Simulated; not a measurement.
# The band structure of BiClO

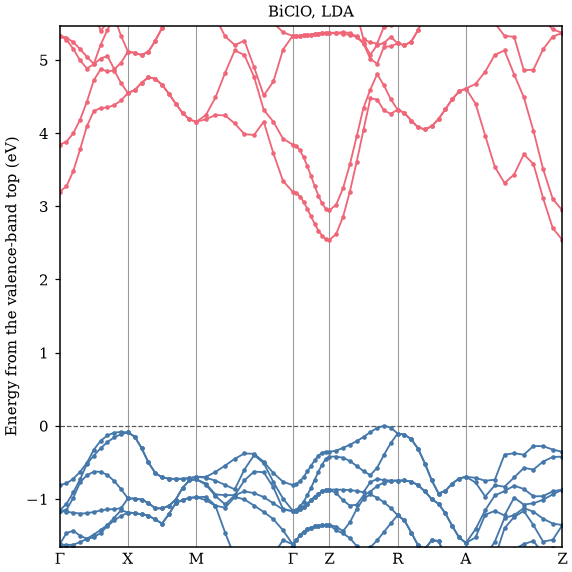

BiClO in the tetragonal space group P4/nmm, with a = 3.851 Å and c = 7.166 Å. These bands were taken from an LDA calculation by the program (a plane-wave cutoff of 420 eV and 6 × 6 × 4 k-points). Dots are the computed points. Zero is the top of the valence band.

On the lines shown, the highest filled state is between R and Z (about 20 % of the way from R), the lowest empty one at Z. The gap between them is 2.54 eV and indirect; the smallest vertical gap is 2.90 eV, at Z. Gaps from LDA tend to fall short of measured ones, often by a third or more. No spin–orbit coupling is included, which for Bi changes the bands noticeably.

```
point  highest filled (eV)  lowest empty (eV)  difference (eV)
    Γ                −0.81               3.20             4.01
    X                −0.09               4.55             4.64
    M                −0.70               4.16             4.85
    Z                −0.36               2.54             2.90
    R                −0.11               4.32             4.43
    A                −0.70               4.61             5.31
```

Measured cost: 11 s on 1 × NVIDIA H100 80GB HBM3 (shared by up to 6 runs) with 3 threads of AMD EPYC 7R13 (Zen 3), shared host (SCF and bands, LDA, BiClO, 6 atoms, k-mesh 6×6×4, cutoff 420 eV).
